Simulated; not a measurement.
# Relaxation around H on the S site in MgSc₂S₄

H on the S site in MgSc₂S₄, a crystal with space group Fd3̄m: charge state −1, in a supercell of 56 atoms whose total spin moment was set to 2 μB. The atoms were relaxed with PBEsol.

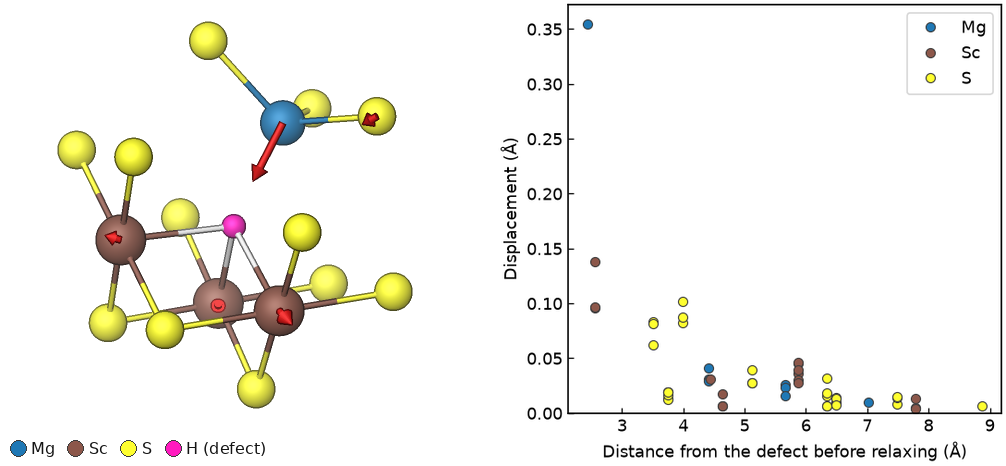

Left: the surroundings of the defect before relaxing, with arrows 4 times as long as the displacements. Right: how far each other atom moves.

The nearest neighbours of the H atom are one Mg and three Sc. Some of them move toward it and others away: Mg from 2.44 Å to 2.08 Å; Sc from 2.56 Å to 2.62–2.76 Å. The largest displacement of another atom is 0.35 Å; beyond 5.3 Å, half the shortest distance between a defect and its periodic image, no atom moves by more than 0.05 Å.

Measured cost: 4.3 min on 4 threads of Arm Neoverse V2, shared host (relaxation of atoms, PBEsol, spin-polarised, Mg8Sc16HS31, 56 atoms, charge -1, k-mesh 1×1×1, cutoff 420 eV).
